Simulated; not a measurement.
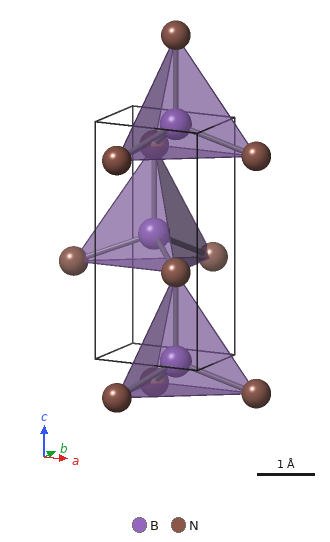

Figure 1. The structure (polyhedral view of the cell of the calculation, seen slightly off an axis; polyhedra are completed across the faces of the cell).

## BN: Wannier-function calculation

- system: BN (P6₃mc, 4 atoms in the cell)
- method: DFT, PBE, plane waves, PAW, no spin polarisation

The structure derives from an entry of the Crystallography Open Database. The geometry comes from this level: r2SCAN.

## What the program printed
```
scf.n_extra_bands = 8 over 8 filled bands (N_el = 16.0): the run solves 16 bands
Engine: dft, aarch64-unknown-linux-gnu
Pseudopotentials: kind: paw
Pseudopotential: B, paw, valence charge 3, recommended cutoff 420 eV (normal), B.paw
Pseudopotential: N, paw, valence charge 5, recommended cutoff 420 eV (normal), N.paw
Functional definition: PBE
  parameter kappa = 0.804
  parameter beta = 0.06672455060314922
  exchange = pbe_x(kappa = kappa, mu = beta*pi^2/3)
  correlation = pbe_c(beta = beta)
Crystal: 4 atoms, lattice volume = 23.583 Å³
Basis set: ecut = 420 eV, 465 PW (Γ)
Bands: 16, of which v1, the nominal top of the filled ones, is band 8 counted from 1 (7 counted from 0)
Symmetry: 12 space group operations
Space group: P63mc (ITA 186), of the structure as read, at distance tolerance 2.9e-5 Å
k-points: 48 of 486 (time reversal used)
Non-local potential: B, projectors of the file, l = 0: 2, l = 1: 2, l = 2: 1
Non-local potential: N, projectors of the file, l = 0: 2, l = 1: 2, l = 2: 1
PAW form: soft (Blöchl's): semilocal exchange-correlation on the pseudo side does not see the compensation charge
PAW one-centre angular grid: B, 110 points (default); XC on 64 Gauss nodes
PAW one-centre angular grid: N, 110 points (default); XC on 64 Gauss nodes
Initial density: superposition of atomic densities (neutral atoms: chi_scale 0, normalization atom), corrected by the library's trained network
Initial wavefunctions: pseudopotential atomic-orbital guess
Functional: x = pbe(κ = 0.804, μ = 0.2195149727645171), c = pbe(β = 0.06672455060314922)
SCF iter   1: F=—  HF=-1084.478199 eV  |F-HF|=—  |Δ(HF+E_count)|=         —  Δρ=2.89e-3  dr2=1.02e-3  ethr=1.77e-3  ⟨swp⟩=4.1  Hψ=3131  notcnv=0  defer=252
preconditioner: auto → none  [insulator: Δε(μ)=5.190 eV  Ē_g=20.080 eV  n_scr=2 (ndim 8)  ℏωp=30.6 eV  f_vac=0.000  ε∞_Penn≈3.3]
SCF iter   2: F=—  HF=-1084.478456 eV  |F-HF|=—  |Δ(HF+E_count)|=   2.57e-4  Δρ=1.04e-3  dr2=1.32e-4  ethr=6.35e-6  ⟨swp⟩=2.7  Hψ=1611  notcnv=0  defer=285
SCF iter   3: F=—  HF=-1084.478565 eV  |F-HF|=—  |Δ(HF+E_count)|=   1.09e-4  Δρ=5.10e-4  dr2=1.88e-5  ethr=8.22e-7  ⟨swp⟩=2.7  Hψ=1076  notcnv=0  defer=236
SCF iter   4: F=—  HF=-1084.478611 eV  |F-HF|=—  |Δ(HF+E_count)|=   4.60e-5  Δρ=2.19e-4  dr2=3.80e-6  ethr=1.17e-7  ⟨swp⟩=2.9  Hψ=1041  notcnv=0  defer=121
SCF iter   5: F=—  HF=-1084.478620 eV  |F-HF|=—  |Δ(HF+E_count)|=   9.36e-6  Δρ=4.81e-5  dr2=1.76e-7  ethr=2.38e-8  ⟨swp⟩=2.5  Hψ=1031  notcnv=0  defer=140
SCF iter   6: F=-1084.478621 eV  HF=-1084.478621 eV  |F-HF|=6.21e-9  |Δ(HF+E_count)|=   4.94e-7  Δρ=5.74e-6  dr2=2.69e-9  ethr=6.25e-10  ⟨swp⟩=7.1  Hψ=3206  notcnv=0
SCF 1 converged in 6 iterations: F = -1084.478621 eV  dr2 = 2.69e-9
  greatest PAW one-centre occupation: 0.788 electrons in one spin orbital (limit 2), on the N atom at site 2 (counted from 0), in its partial waves of l = 0
NSCF: frozen V_eff on 93 k-points
NSCF: frozen V_eff on 40 k-points
the Wannier pass solved 40 of the 324 points of its mesh, and has the states at the others by symmetry: states obtained by the crystal's operations at points that were solved too leave a residual of 2.30e-13 eV (read by the count's bands and the next), within 6.67e-6 eV
NSCF: frozen V_eff on 40 k-points
the Wannier pass solved 40 of the 324 points of its mesh, and has the states at the others by symmetry: states obtained by the crystal's operations at points that were solved too leave a residual of 4.23e-13 eV (read by the count's bands and the next), within 6.67e-6 eV
SCF converged after 6 iterations
Free energy (F): -1084.478621 eV
Harris-Foulkes:  -1084.478621 eV  (|F-HF|=6.21e-9)
Internal energy: -1084.478621 eV  (E = F + TS)
E sigma→0 (E₀):  -1084.478621 eV
Fermi energy:    11.364941 eV
--- Per-component energies (eV) ---
  E_band       = 53.214573
  E_kinetic    = 371.606542
  E_local      = -352.147361  (includes V_loc(G=0)·N_el)
  E_nonlocal   = 113.251259
  E_hartree    = 99.018240
  E_xc         = -187.006882
  E_vxc        = -232.612311  (∫ρ·V_xc dr)
  E_paw        = -412.931686  (= ΣΔE_a)
  E_vpaw       = -44.920098  (= ΣTr[D̂ρ^β])
  E_aug_tail   = 0.000205  (compensation charges beyond the density's cutoff)
  E_ewald      = -716.268938
  E_smearing   = -0.000000  (= −TS)
  E_closure    = 0.000000  (closes the sum)
  Σ components = -1084.478621   (vs F -1084.478621, Δ=0.00e0)
--- Band table (eV; the first three rows and the last of 48) ---
  k-point 0: bands = ["-9.0637", "-4.8986", "0.4286", "9.2375", "9.2375", "11.0983", "11.3649", "11.3649", "19.7621", "19.7621", "19.9898", "20.9163", "22.1594", "23.2913", "23.2913", "27.6080"]
  k-point 1: bands = ["-8.8972", "-5.4676", "1.2922", "9.3550", "9.3550", "10.2012", "11.1882", "11.1882", "19.9618", "19.9618", "20.3562", "20.9118", "22.3798", "22.9809", "22.9809", "27.1674"]
  k-point 2: bands = ["-8.4033", "-6.5636", "3.2507", "8.1142", "9.6906", "9.6906", "10.7381", "10.7381", "20.5161", "20.5161", "20.7709", "20.9023", "22.2198", "22.2198", "23.2629", "26.0551"]
  k-point 47: bands = ["-3.5982", "-3.5982", "2.5192", "2.5192", "3.6189", "3.6189", "8.3276", "8.3276", "20.7146", "20.7146", "21.5723", "21.5723", "25.8234", "25.8234", "28.0628", "28.0628"]
Wannier search: line search 1 of at most 1000: gauge-dependent spread (as the search counts it) 27.2632940 Å², largest recent change 2.3e-1 Å² and fall left 5.7e0 Å² against conv_tol 1.0e-8 Å², 0 stops escaped
WARN: [file] by an estimate from the overlaps, the levels of the selected subspace lie 0.026 eV from the frozen bands on average, midway between mesh points. Up to 0.02 eV counts as a good interpolation. More projections, another frozen window or a finer output.wannier.kmesh can bring them closer
WARN: [file] 12 periodic images of 12 elements of H(R) lie 4.88e-4 to 1.95e-3 Å beyond their element's nearest image, near the 9.77e-4 Å window within which an element is shared among its images; whether they share it moves the interpolated H(k) by 7.1e-3 eV (Frobenius norm, root mean square over the Brillouin zone); at the model's own mesh points H(k) does not change
```

## File rho_z.tsv
```
# z_ang	rho[e/angstrom^3]
# format = dft-planar-average/11
# lattice	2.543949317	-0.000000000	0.000000000
# lattice	-1.271974658	2.203124734	0.000000000
# lattice	0.000000000	0.000000000	4.207816786
# sites	4
# site	5	1.271974658	0.734374911	0.000856604
# site	5	0.000000000	1.468749823	2.104764997
# site	7	1.271974658	0.734374911	1.577074691
# site	7	0.000000000	1.468749823	3.680983084
0.000000	7.277747e-1
0.140261	5.505966e-1
0.280521	4.290955e-1
0.420782	3.561658e-1
0.561042	3.211538e-1
0.701303	3.220897e-1
0.841563	3.652431e-1
0.981824	4.585489e-1
1.122084	6.069650e-1
1.262345	7.898378e-1
1.402606	9.626290e-1
1.542866	1.095394e0
1.683127	1.155727e0
1.823387	1.100454e0
1.963648	9.350228e-1
2.103908	7.277747e-1
2.244169	5.505966e-1
2.384430	4.290955e-1
2.524690	3.561658e-1
2.664951	3.211538e-1
2.805211	3.220897e-1
2.945472	3.652431e-1
3.085732	4.585489e-1
3.225993	6.069650e-1
3.366253	7.898378e-1
3.506514	9.626290e-1
3.646775	1.095394e0
3.787035	1.155727e0
3.927296	1.100454e0
4.067556	9.350228e-1
```

## File v_z.tsv
```
# z_ang	v_es[eV]	v_tot[eV]
# format = dft-planar-average/11
# xc	pbe
# density_cutoff_ev	1680
# datasets	B=:simpson_from_first_knot:soft	N=:simpson_from_first_knot:soft
# lattice	2.543949317	-0.000000000	0.000000000
# lattice	-1.271974658	2.203124734	0.000000000
# lattice	0.000000000	0.000000000	4.207816786
# sites	4
# site	5	1.271974658	0.734374911	0.000856604
# site	5	0.000000000	1.468749823	2.104764997
# site	7	1.271974658	0.734374911	1.577074691
# site	7	0.000000000	1.468749823	3.680983084
0.000000	-3.887768e0	-1.809252e1
0.140261	-9.767378e-1	-1.403243e1
0.280521	2.135622e0	-9.668085e0
0.420782	5.479801e0	-5.379111e0
0.561042	8.644727e0	-1.569328e0
0.701303	1.071992e1	6.357741e-1
0.841563	1.130434e1	9.527499e-1
0.981824	1.005188e1	-9.313105e-1
1.122084	7.158920e0	-4.875475e0
1.262345	3.470364e0	-9.630857e0
1.402606	-1.637228e-1	-1.422333e1
1.542866	-3.391428e0	-1.815298e1
1.683127	-5.795330e0	-2.097512e1
1.823387	-6.767168e0	-2.203019e1
1.963648	-6.024126e0	-2.099335e1
2.103908	-3.887768e0	-1.809252e1
2.244169	-9.767378e-1	-1.403243e1
2.384430	2.135622e0	-9.668085e0
2.524690	5.479801e0	-5.379111e0
2.664951	8.644727e0	-1.569328e0
2.805211	1.071992e1	6.357741e-1
2.945472	1.130434e1	9.527499e-1
3.085732	1.005188e1	-9.313105e-1
3.225993	7.158920e0	-4.875475e0
3.366253	3.470364e0	-9.630857e0
3.506514	-1.637228e-1	-1.422333e1
3.646775	-3.391428e0	-1.815298e1
3.787035	-5.795330e0	-2.097512e1
3.927296	-6.767168e0	-2.203019e1
4.067556	-6.024126e0	-2.099335e1
```

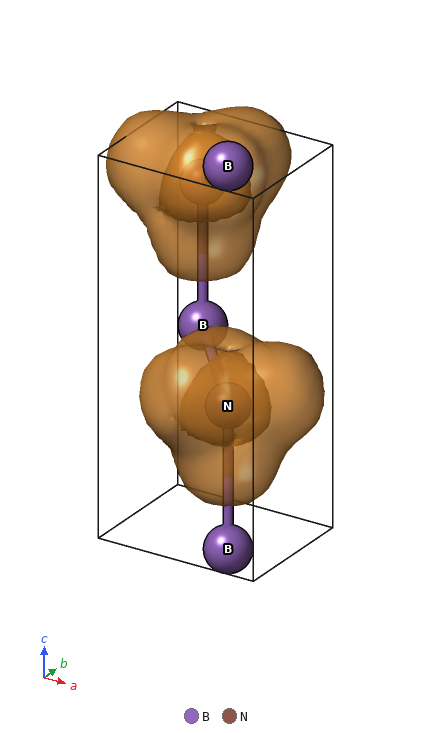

Figure 2. Isosurface of the electron localisation function at 0.7 (orange), seen slightly off an axis. Only the valence region is drawn (cores and ρ < 0.01 e/Å³ removed). Sticks mark near contacts. The outline is the cell set on symmetry axes. Values along the shortest contacts: The fields are those of the smooth PAW valence density.

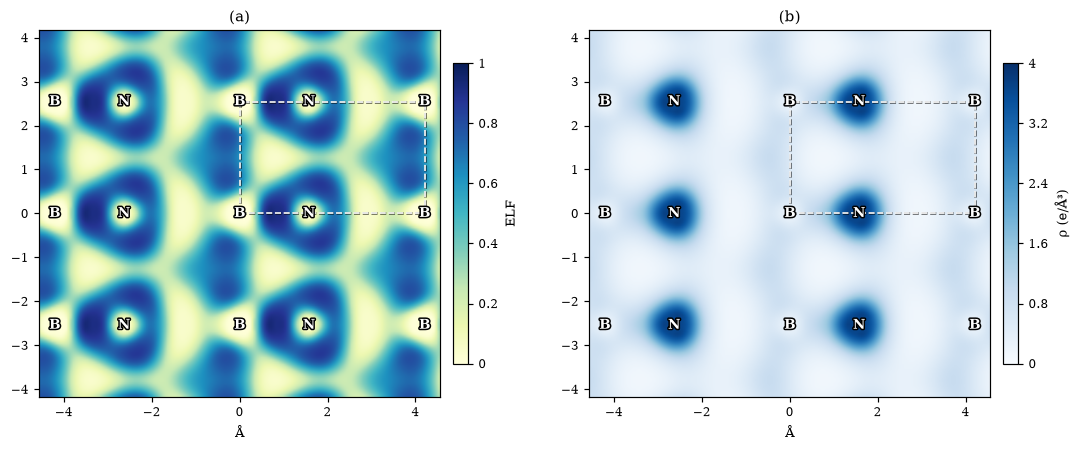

Figure 3. (a) electron localisation function; (b) valence charge density (pseudo) on the (11̄0) plane of the conventional cell. The section cuts through B and N sites. Away from the nuclei the density in this plane falls to 0.13 e/Å³ at its lowest.

The run was set up as follows.

## The input
```yaml
crystal:
  lattice:
    - [2.5439493169, 0.0, 0.0]
    - [-1.2719746584, 2.2031247344, 0.0]
    - [0.0, 0.0, 4.207816786]
  atoms:
    - { symbol: B, position: [0.6666666667, 0.3333333333, 0.0002035744] }
    - { symbol: B, position: [0.3333333333, 0.6666666667, 0.5002035744] }
    - { symbol: "N", position: [0.6666666667, 0.3333333333, 0.3747964256] }
    - { symbol: "N", position: [0.3333333333, 0.6666666667, 0.8747964256] }
kpoints:
  mp_grid: { grid: [9, 9, 6] }
  band_path:
    path:
      - [[0.0, 0.0, 0.0], [0.5, -7.608907166595e-17, -1.435092509539e-19], [0.3333333333333, 0.3333333333333, -2.870185019078e-19], [0.0, 0.0, 0.0], [-2.797847471105e-51, 6.116551578745e-36, 0.5], [0.5, -7.612841604056e-17, 0.5], [0.3333333333333, 0.3333333333333, 0.5], [-2.797847471105e-51, 6.116551578745e-36, 0.5]]
      - [[0.5, -7.612841604056e-17, 0.5], [0.5, -7.608907166595e-17, -1.435092509539e-19]]
      - [[0.3333333333333, 0.3333333333333, 0.5], [0.3333333333333, 0.3333333333333, -2.870185019078e-19]]
    npoints: 10
hamiltonian:
  xc: pbe
scf:
  occupations: { method: fixed }
  n_extra_bands: 8
output:
  forces: false
  stress: false
  eigenvalues: true
  wannier:
    kmesh: [9, 9, 4]
    projections: [{ species: B, l: s, shell: 2 }, { species: "N", l: p, shell: 2 }]
    minimise: true
    write_hr: true
    conv_tol: 1.0e-08
    max_iter: 1000
    disentanglement: { window: [-16.25, 28.66], frozen_window: [7.05, 18.7] }
  write_density: true
  write_potential: true
  elf: true
  volumetric_format: npy
```

## File wannier.win
```
! dft wannier90 interface
! projections by site (counted from 0) and shell: 0 2S, 1 2S, 2 2P, 3 2P
! states of the run's bands (counted from 1): 1-17
num_bands = 17
num_wann  = 8
num_iter  = 2000
conv_tol = 1e-8
conv_window = 5
dis_win_min = -16.25
dis_win_max = 28.66
dis_froz_min = 7.05
dis_froz_max = 18.7
dis_num_iter = 10000
guiding_centres = true
shell_list = 2 1
write_hr = true

begin unit_cell_cart
Ang
       2.5439493169141625  -2.8867591075852477e-11                      0.0
      -1.2719746584320815       2.2031247344021683                      0.0
                      0.0                      0.0              4.207816786
end unit_cell_cart

begin atoms_frac
B         0.6666666666666666       0.3333333333333333             0.0002035744
B         0.3333333333333333       0.6666666666666666             0.5002035744
N         0.6666666666666666       0.3333333333333333             0.3747964256
N         0.3333333333333333       0.6666666666666666             0.8747964256
end atoms_frac

mp_grid = 9 9 4
```

Launched with:
```bash
dft run input.yaml --threads 4 --pin off --max-ram 3686MiB --backend cpu --events-out ev --progress --plain --runs-dir out
```

## Key numbers

```csv
quantity,value
outcome,converged
space group (tolerance 0.01 Å),P6₃mc (186)
electrons treated,16
free energy,−1084.4786 eV
total spread of the Wannier functions,11.855 Å²
Fermi energy,11.365 eV
gap on the k-point mesh,5.21 eV
hardware,"4 threads of Arm Neoverse V1, 24 GiB of memory available, shared host"
wall time,3.9 s (CPU time 13 s)
peak memory,0.33 GiB
```

Settings chosen away from the usual ones: windows.
